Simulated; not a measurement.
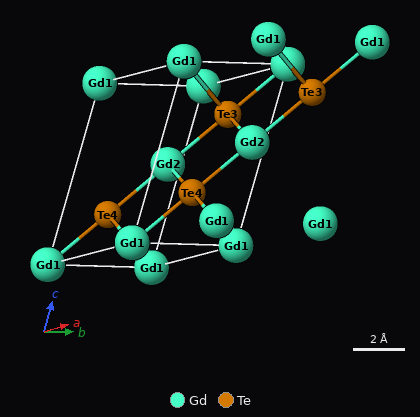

*The structure as given in the input (ball-and-stick view of the reduced cell, repeated 2 × 1 × 1, seen at an oblique angle; atoms are numbered from 1 in the order of the input).*

**Single-point calculation, with input and output: GdTe (charge −4)**

System: GdTe (Fm-3m, 4 atoms in the cell, total charge −4).
Method: DFT, PBE, plane waves, PAW, spin-polarised.

The structure derives from a Materials Project entry. Some settings of this run were made unusual or wrong on purpose. Figures and captions count atoms from 1; the log counts them from 0 in places.

Input
```yaml
crystal:
  lattice:
    - [0.0, 3.1129287316, 3.1129287316]
    - [-3.1129287316, 3.1129287316, 0.0]
    - [-3.1129287316, -3.1129287316, 6.2258574632]
  atoms:
    - { symbol: Gd, position: [0.0, 0.0, 0.0], spin: 7.0 }
    - { symbol: Gd, position: [0.0, 0.5, 0.5], spin: 7.0 }
    - { symbol: Te, position: [0.5, 0.25, 0.75] }
    - { symbol: Te, position: [0.5, 0.75, 0.25] }
magnetization:
  spin_polarized: true
kpoints:
  mp_grid: { grid: [10, 10, 10] }
scf:
  occupations: { method: fermi_dirac, width: 0.03 }
  max_iter: 60
hamiltonian:
  xc: pbe
  pseudopotentials: { kind: paw }
output:
  forces: true
  stress: true
  eigenvalues: true
  populations: true
total_charge: -4
```

Launch command:
```bash
dft run input.yaml --threads 2 --pin off --max-ram 6144MiB --backend cpu --events-out ev --progress --plain --runs-dir out
```

Log
```
Gd: projections on atomic orbitals take those of the free atom [Kr 4d10] 4f7 5s2 5p6 5d1 6s2, of charge +0.00 (hamiltonian.pseudopotentials.projection_atoms); the dataset's partial waves leave at most 2.5e-4 of an orbital's norm unspanned inside its sphere
Engine: dft, aarch64-unknown-linux-gnu
Pseudopotentials: kind: paw
Pseudopotential: Gd, paw, valence charge 18, recommended cutoff 420 eV (normal), Gd.paw
Pseudopotential: Te, paw, valence charge 16, recommended cutoff 420 eV (normal), Te.paw
Functional definition: PBE
  parameter kappa = 0.804
  parameter beta = 0.06672455060314922
  exchange = pbe_x(kappa = kappa, mu = beta*pi^2/3)
  correlation = pbe_c(beta = beta)
Crystal: 4 atoms, lattice volume = 120.661 Å³
Basis set: ecut = 420 eV, 2413 PW (Γ), exchange–correlation on 60×60×108 points (8 copies of the dense FFT grid, shifted against one another)
Bands: 52, of which v1, the nominal top of the filled ones, is band 36 counted from 1 (35 counted from 0)
Symmetry: 24 space group operations
Space group: Fm-3m (ITA 225), of the structure as read, at distance tolerance 4.9e-5 Å
Magnetic group: BNS 225.116 (UNI 1618), of the structure as read, at distance tolerance 4.9e-5 Å
k-points: 116 of 1000
Non-local potential: Gd, projectors of the file, l = 0: 3, l = 1: 2, l = 2: 2, l = 3: 3
Non-local potential: Te, projectors of the file, l = 0: 2, l = 1: 2, l = 2: 2, l = 3: 2
PAW form: soft (Blöchl's): semilocal exchange-correlation on the pseudo side does not see the compensation charge
PAW one-centre angular grid: Gd, 590 points (default); XC on 64 Gauss nodes
PAW one-centre angular grid: Te, 590 points (default); XC on 64 Gauss nodes
Initial density: superposition of atomic densities (chi_scale 0.1, normalization cell, long waves kept (reshape's long-wave potential 0.00 eV rms))
Starting moments: Σ|m| = 14 μB on 2 of 4 sites
Initial wavefunctions: pseudopotential atomic-orbital guess
Functional: x = pbe(κ = 0.804, μ = 0.2195149727645171), c = pbe(β = 0.06672455060314922)
SCF iter   1: F=—  HF=-32596.257085 eV  |F-HF|=—  |Δ(HF+E_count)|=         —  Δρ=1.01e-1 (↑1.01e-1 ↓9.39e-2)  dr2=5.27e1  dr2_m=4.59e-2  M=14.097 μB ∫|m|=14.320 μB  β_m=0.30  ethr=3.10e-3  ⟨swp⟩=7.1  Hψ=47554  notcnv=0
Mixer restart at iter 1: flushing history
preconditioner: auto → Kerker (q_TF=auto, 2.503 Å⁻¹)  [metal: Δε(μ)=0.005 eV  Ē_g=10.477 eV  σ=0.030 eV  W_gap=0.04  n_scr=28 (ndim 8)  ℏωp=23.4 eV  f_vac=0.000  D(μ)=4.31/eV (n_scr^D=28)]
spin=Collinear: Kerker preconditioning applied to the charge; magnetization (m = ρ↑ − ρ↓) channel mixes plain (no charge-response kernel on spin).
SCF iter   2: F=—  HF=-32586.717138 eV  |F-HF|=—  |Δ(HF+E_count)|=    9.54e0  Δρ=6.68e-2 (↑5.19e-2 ↓6.68e-2)  dr2=2.24e1  dr2_m=1.99e-1  M=14.419 μB ∫|m|=14.585 μB  β_m=0.47  ethr=3.10e-3  ⟨swp⟩=3.5  Hψ=31593  notcnv=0  defer=542
SCF iter   3: F=—  HF=-32578.314473 eV  |F-HF|=—  |Δ(HF+E_count)|=    8.40e0  Δρ=2.87e-2 (↑2.39e-2 ↓2.87e-2)  dr2=4.91e0  dr2_m=1.54e-2  M=14.516 μB ∫|m|=14.656 μB  β_m=0.51  ethr=3.10e-3  ⟨swp⟩=3.5  Hψ=27942  notcnv=0  defer=521
SCF iter   4: F=—  HF=-32576.138130 eV  |F-HF|=—  |Δ(HF+E_count)|=    2.18e0  Δρ=6.86e-3 (↑5.72e-3 ↓6.86e-3)  dr2=2.79e-1  dr2_m=3.74e-3  M=14.539 μB ∫|m|=14.659 μB  β_m=0.68  ethr=3.10e-3  ⟨swp⟩=3.4  Hψ=28075  notcnv=0  defer=858
SCF iter   5: F=—  HF=-32576.149309 eV  |F-HF|=—  |Δ(HF+E_count)|=   1.12e-2  Δρ=6.70e-3 (↑2.22e-3 ↓6.70e-3)  dr2=6.90e-2  dr2_m=1.12e-2  M=14.423 μB ∫|m|=14.536 μB  β_m=0.84  ethr=3.87e-4  ⟨swp⟩=2.7  Hψ=25569  notcnv=0  defer=847
SCF iter   6: F=—  HF=-32576.253359 eV  |F-HF|=—  |Δ(HF+E_count)|=   1.04e-1  Δρ=3.65e-3 (↑2.34e-3 ↓3.65e-3)  dr2=4.28e-3  dr2_m=9.41e-3  M=14.149 μB ∫|m|=14.262 μB  β_m=0.85  ethr=9.58e-5  ⟨swp⟩=3.1  Hψ=25732  notcnv=0  defer=848
SCF iter   7: F=—  HF=-32576.270240 eV  |F-HF|=—  |Δ(HF+E_count)|=   1.69e-2  Δρ=1.94e-3 (↑1.94e-3 ↓1.47e-3)  dr2=8.77e-4  dr2_m=2.92e-3  M=14.066 μB ∫|m|=14.184 μB  β_m=0.92  ethr=5.95e-6  ⟨swp⟩=3.8  Hψ=28487  notcnv=0  defer=460
SCF iter   8: F=—  HF=-32576.274837 eV  |F-HF|=—  |Δ(HF+E_count)|=   4.60e-3  Δρ=6.63e-4 (↑5.24e-4 ↓6.63e-4)  dr2=3.17e-5  dr2_m=3.81e-4  M=13.993 μB ∫|m|=14.114 μB  β_m=0.96  ethr=1.22e-6  ⟨swp⟩=2.3  Hψ=22629  notcnv=0  defer=447
SCF iter   9: F=—  HF=-32576.276111 eV  |F-HF|=—  |Δ(HF+E_count)|=   1.27e-3  Δρ=5.04e-5 (↑5.04e-5 ↓5.01e-5)  dr2=1.41e-5  dr2_m=2.21e-7  M=13.936 μB ∫|m|=14.060 μB  β_m=0.98  ethr=4.40e-8  ⟨swp⟩=3.7  Hψ=29024  notcnv=0  defer=447
SCF iter  10: F=—  HF=-32576.276111 eV  |F-HF|=—  |Δ(HF+E_count)|=   1.57e-7  Δρ=3.64e-5 (↑2.17e-5 ↓3.64e-5)  dr2=4.75e-6  dr2_m=1.53e-7  M=13.934 μB ∫|m|=14.059 μB  β_m=0.99  ethr=1.95e-8  ⟨swp⟩=2.0  Hψ=20907  notcnv=0  defer=447
SCF iter  11: F=—  HF=-32576.276111 eV  |F-HF|=—  |Δ(HF+E_count)|=   4.74e-7  Δρ=9.07e-6 (↑5.49e-6 ↓9.07e-6)  dr2=1.33e-7  dr2_m=3.89e-8  M=13.933 μB ∫|m|=14.058 μB  β_m=1.00  ethr=6.59e-9  ⟨swp⟩=2.0  Hψ=21041  notcnv=0  defer=447
SCF iter  12: F=—  HF=-32576.276111 eV  |F-HF|=—  |Δ(HF+E_count)|=   7.68e-8  Δρ=1.29e-6 (↑7.51e-7 ↓1.29e-6)  dr2=4.17e-9  dr2_m=2.59e-10  M=13.932 μB ∫|m|=14.057 μB  β_m=1.00  ethr=1.85e-10  ⟨swp⟩=2.6  Hψ=21602  notcnv=0  defer=447
SCF iter  13: F=-32576.276111 eV  HF=-32576.276111 eV  |F-HF|=2.50e-8  |Δ(HF+E_count)|=   7.63e-9  Δρ=4.53e-6 (↑5.07e-7 ↓4.53e-6)  dr2=2.33e-8  dr2_m=5.68e-9  M=13.933 μB ∫|m|=14.058 μB  ethr=5.79e-12  ⟨swp⟩=10.1  Hψ=48613  notcnv=0
SCF 1 converged in 13 iterations: F = -32576.276111 eV  dr2 = 2.33e-8
  greatest PAW one-centre occupation: 1.000 electrons in one spin orbital (limit 2), on the Gd atom at site 1 (counted from 0), in its partial waves of l = 0
```

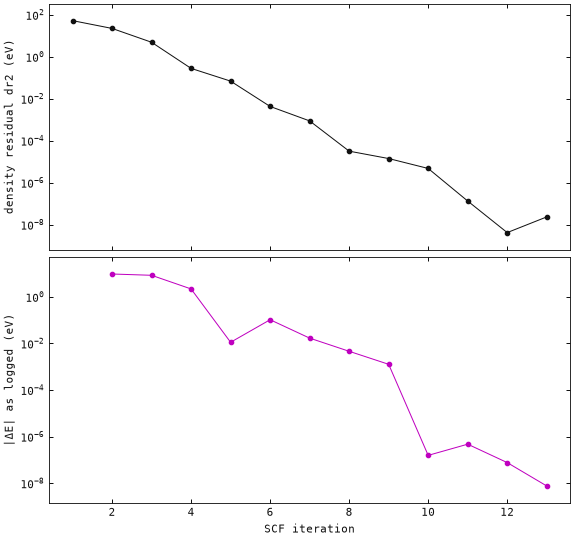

*Convergence of the self-consistent field: density residual dr2 and size of the energy change against the SCF iteration.*

The residual comes down, with one marked jump up, by a factor of about 6, at step 13.

```
SCF converged after 13 iterations
Magnetization: 13.9326 μB (42.9663 up, 29.0337 down)
Absolute magnetization: 14.0597 μB (∫|ρ↑−ρ↓|, with the PAW one-centre terms)
Spin contamination: 0.1373 ħ² per cell (⟨S²⟩ above its minimum at these occupations)
Per-site moments (μB) at R_I (Å): [(6.814596886743258, 1.2840831017849998), (6.814596886743258, 1.2840831017849998), (-0.009388347625810034, 1.2840831017849998), (-0.00938834762580965, 1.2840831017849998)]
Free energy (F): -32576.276111 eV
Harris-Foulkes:  -32576.276111 eV  (|F-HF|=2.50e-8)
Internal energy: -32576.253023 eV  (E = F + TS)
E sigma→0 (E₀):  -32576.264567 eV
Entropy (-TS):   -0.023089 eV (-5.772 meV/atom)
Fermi energy:    13.894111 eV
--- Per-component energies (eV) ---
  E_band       = -424.447978
  E_kinetic    = 1221.770723
  E_local      = -6502.939430  (includes V_loc(G=0)·N_el)
  E_nonlocal   = -9.014179
  E_hartree    = 3309.144867
  E_xc         = -751.159242
  E_vxc        = -762.187245  (∫ρ·V_xc dr)
  E_paw        = -22241.844209  (= ΣΔE_a)
  E_vpaw       = -990.379869  (= ΣTr[D̂ρ^β])
  E_aug_tail   = -0.000374  (compensation charges beyond the density's cutoff)
  E_ewald      = -7602.211179
  E_smearing   = -0.023089  (= −TS)
  E_closure    = -0.000000  (closes the sum)
  E_deformation_potential = -72.258000  (in the stress; not in F)
  Σ components = -32576.276111   (vs F -32576.276111, Δ=0.00e0)
--- Forces (eV/Å), atoms counted from 1 ---
  atom   1  Gd    -0.00000000    -0.00000000     0.00000000
  atom   2  Gd    -0.00000000     0.00000000     0.00000000
  atom   3  Te     0.00000000     0.00000000     0.00000000
  atom   4  Te     0.00000000     0.00000000     0.00000000
  max |Σ_I F_I| component: 5.31e-29 eV/Å
--- Stress (GPa, compression-positive) ---
      -15.936939      -0.056241       0.056241
       -0.056241     -15.936939       0.056241
        0.056241       0.056241     -15.936939
  P = ⅓ Tr σ = -15.9369 GPa (-159.369 kbar)
--- Band table (eV; the first three rows and the last of 232) ---
  k-point 0 ↑: bands = ["-31.8399", "-31.8344", "-25.4982", "-25.4982", "-25.4977", "-25.4977", "-25.4701", "-25.4701", "-25.4699", "-25.4694", "-25.4692", "-25.4692", "-9.7002", "-9.5132", "-9.5132", "-9.5097", "-9.5082", "-9.5082", "-0.7192", "0.3938", "6.1643", "8.3014", "8.3014", "8.9571", "8.9571", "8.9575", "9.3477", "9.3612", "9.3726", "9.3726", "9.4127", "9.4127", "9.4262", "9.4341", "9.4341", "9.4354", "9.4384", "10.6628", "10.6628", "10.6640", "12.3718", "12.3722", "12.3722", "13.1962", "13.1962", "13.3619", "13.9997", "14.7194", "14.7360", "14.7360", "17.1800", "17.1800"]
  k-point 1 ↑: bands = ["-31.8398", "-31.8345", "-25.4981", "-25.4981", "-25.4977", "-25.4977", "-25.4700", "-25.4700", "-25.4698", "-25.4695", "-25.4692", "-25.4692", "-9.6958", "-9.5145", "-9.5131", "-9.5131", "-9.5083", "-9.5083", "-0.6961", "0.3602", "6.2316", "8.3225", "8.3225", "8.9164", "8.9496", "8.9496", "9.3484", "9.3618", "9.3744", "9.3744", "9.4191", "9.4191", "9.4279", "9.4324", "9.4324", "9.4354", "9.4383", "10.4809", "10.5691", "10.5691", "12.4260", "12.4260", "12.4353", "13.3233", "13.3233", "13.5432", "13.7909", "14.6184", "14.6184", "14.9835", "17.2192", "17.2192"]
  k-point 2 ↑: bands = ["-31.8394", "-31.8349", "-25.4981", "-25.4981", "-25.4977", "-25.4977", "-25.4700", "-25.4700", "-25.4698", "-25.4695", "-25.4693", "-25.4693", "-9.6828", "-9.5286", "-9.5128", "-9.5128", "-9.5087", "-9.5087", "-0.6283", "0.2656", "6.4273", "8.3839", "8.3839", "8.7718", "8.9255", "8.9255", "9.3502", "9.3632", "9.3790", "9.3790", "9.4274", "9.4274", "9.4344", "9.4357", "9.4381", "9.4405", "9.4405", "10.1173", "10.3468", "10.3468", "12.5191", "12.5599", "12.5599", "13.4642", "13.6726", "13.6726", "14.0322", "14.3305", "14.3305", "15.4587", "17.1077", "17.1077"]
  k-point 115 ↓: bands = ["-28.8343", "-28.8343", "-25.4970", "-25.4970", "-25.4947", "-25.4947", "-25.4732", "-25.4732", "-25.4725", "-25.4725", "-25.4721", "-25.4721", "-7.5036", "-7.5036", "-7.4046", "-7.4046", "-7.3430", "-7.3430", "0.3139", "0.3139", "7.2799", "7.2799", "8.1550", "8.1550", "8.6856", "8.6856", "12.8081", "12.8081", "13.9604", "13.9604", "14.1130", "14.1130", "14.1778", "14.1778", "14.2161", "14.2161", "14.3094", "14.3094", "14.3235", "14.3235", "14.4967", "14.4967", "15.3426", "15.3426", "15.9224", "15.9224", "16.4950", "16.4950", "16.7970", "16.7970", "17.3359", "17.3359"]
--- Löwdin populations: 4 sites ---
  site symbol       q [e]    m [muB]
     0     Gd     19.3137     7.0354
     1     Gd     19.3137     7.0354
     2     Te     16.3208    -0.0191
     3     Te     16.3208    -0.0191
  spilling = 0.010152 (of n_electrons = 72.000000)
```

File populations.tsv
```
# site	symbol	l	j	q_up	q_dn
# orbitals = lowdin
# n_electrons = 72.000000
# spilling = 0.010152
# projection_atom_Gd: [Kr 4d10] 4f7 5s2 5p6 5d1 6s2
0	Gd	0_5S	-	0.992812	0.994177
0	Gd	0_6S	-	0.290243	0.244872
0	Gd	1_5P	-	2.995077	2.988435
0	Gd	2_5D	-	1.909162	1.467800
0	Gd	3_4F	-	6.987298	0.443865
1	Gd	0_5S	-	0.992812	0.994177
1	Gd	0_6S	-	0.290243	0.244872
1	Gd	1_5P	-	2.995077	2.988435
1	Gd	2_5D	-	1.909162	1.467800
1	Gd	3_4F	-	6.987298	0.443865
2	Te	0_5S	-	0.837829	0.828418
2	Te	1_5P	-	2.314564	2.343503
2	Te	2_4D	-	4.998433	4.998036
3	Te	0_5S	-	0.837829	0.828418
3	Te	1_5P	-	2.314564	2.343503
3	Te	2_4D	-	4.998433	4.998036
```

What the run reported

- outcome: converged
- space group (tolerance 0.01 Å): Fm-3m (225)
- electrons treated: 72
- free energy: −32576.2761 eV
- Fermi energy: 13.894 eV
- net moment of the cell: 13.93 μB
- integrated absolute moment: 14.06 μB
- pressure: −15.94 GPa
- largest force (length of the vector): under 0.001 eV/Å
- hardware: 2 threads of Arm Neoverse V1, 24 GiB of memory available, shared host
- wall time: 94 s (CPU time 3 min)
- peak memory: 1.1 GiB

What went wrong

The input was spoiled on purpose: a charge that the system can't hold (`total_charge`). The cell cannot bind or give up so many electrons; the background charge dominates. The run converged all the same; its numbers are those of the faulty input and shouldn't be used.
